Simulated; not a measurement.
# BN: infrared lines

BN, hexagonal, space group P6₃mc (No. 186); a = 2.555 Å and c = 4.225 Å. The modes were computed with PBE by linear response, at the computed lattice constants. Each line is drawn with a width of 10 cm⁻¹, chosen for the plot; the lines are those of transverse modes, and the longitudinal ones of polar modes lie higher.

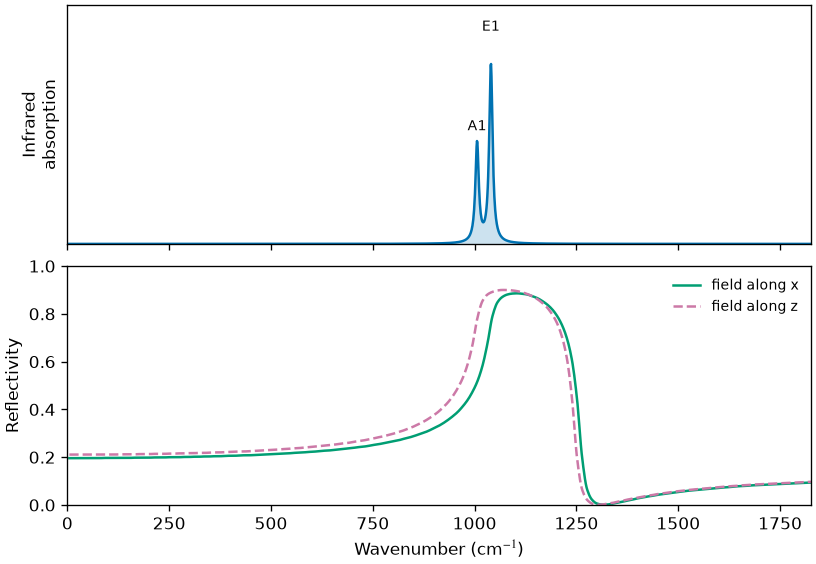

## Read from the plot

1. At which wavenumber is the strongest infrared line?
2. How many lines does the infrared spectrum show, counting those above 3 % of the strongest?

## Answers

1. 1040.0 cm⁻¹.
2. Two, although there are 9 optical modes at the zone centre.

| frequency (cm⁻¹) | modes | infrared (strongest = 100) |
| --- | --- | --- |
| 471.8 | 2 | 0 |
| 939.2 | 2 | 0 |
| 949.3 | 1 | 0 |
| 1006.1 | 1 | 56 |
| 1040.0 | 2 | 100 |
| 1110.0 | 1 | 0 |

With the field along x more than 80 % of the light is reflected from about 1045 to 1200 cm⁻¹: the reststrahlen band. The reflectivity treats each mode as an oscillator whose damping is assumed to be 2 % of its frequency.

Measured cost: 35 s on 2 threads of Arm Neoverse V2, shared host (DFPT phonons, PBE, BN, 4 atoms, k-mesh 12×12×6, cutoff 420 eV).
